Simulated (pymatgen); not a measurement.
# V₂S₃O₁₂: powder lines when the lattice is scaled

V₂S₃O₁₂, monoclinic, space group C2/c (No. 15); a = 13.027 Å, b = 8.274 Å, c = 8.669 Å and β = 114.2° (computed by DFT). Kinematic patterns for Cu Kα radiation (1.5418 Å), computed for this cell and for copies with all axes scaled by +1.0 % and +2.0 %.

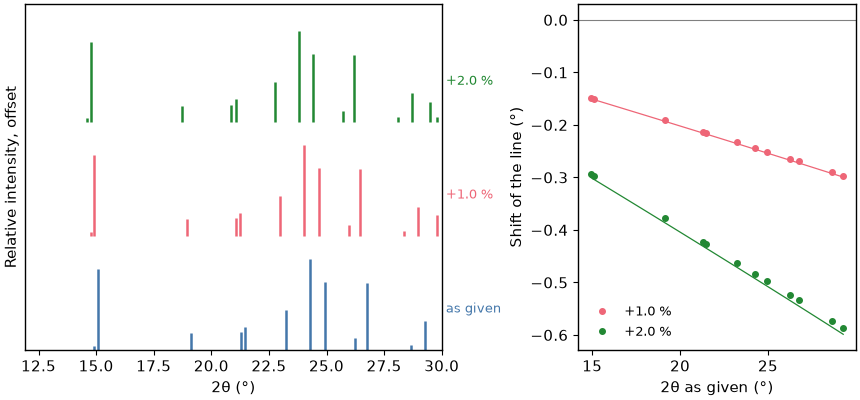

When every axis grows by 2.0 %, (200) at 14.91° moves by −0.29° and (402̄) at 29.28° by −0.59°. Differentiating Bragg's law gives Δ(2θ) = −2 tan θ · Δd/d (the curves on the right), so the same strain shifts lines at high angles most. That's why lattice constants are best taken from them. Whether V₂S₃O₁₂ takes this structure at room conditions isn't tested here.

Run times and hardware (pymatgen, X-ray powder pattern, V2S3O12): 3 runs, 3.7 to 4.4 s each, on 1 thread of Arm Neoverse N1, shared host.
